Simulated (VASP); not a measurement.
# Bands of WSe₂ along high-symmetry lines, by element

WSe₂ (space group P6₃/mmc, No. 194), a = 3.297 Å and c = 13.159 Å. Calculated in VASP with the r²SCAN functional and spin–orbit coupling (8 × 8 × 2 k-points). The size of the dots shows how much of each state lies on each element, as shares of the weight projected on atoms.

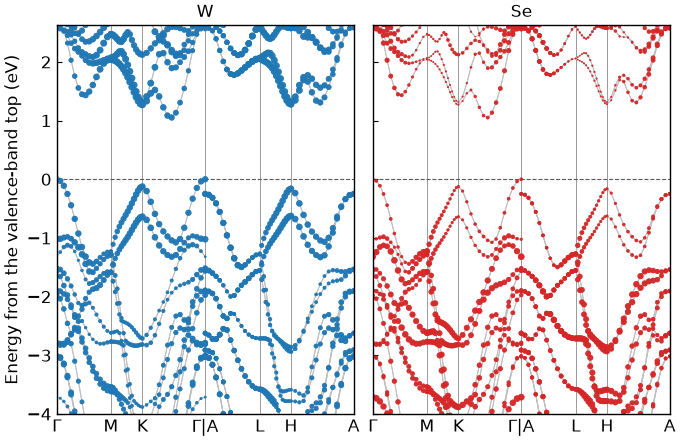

At the valence-band top, at Γ, 76 % of the weight lies on W and 24 % on Se. At the conduction-band bottom, between K and Γ (about 47 % of the way from K), 73 % of the weight lies on W and 27 % on Se. Along this path the valence-band top lies at Γ and the conduction-band bottom between K and Γ (about 47 % of the way from K). That makes an indirect gap of 1.05 eV. Vertical transitions start at 1.39 eV, at K.

The run (VASP, SCF and bands, r2SCAN+rVV10, spin-orbit, WSe2, 6 atoms, k-mesh 8×8×2, cutoff 400 eV) took 16 min on 4 MPI ranks of Intel Xeon 6975P-C (Granite Rapids), shared host.
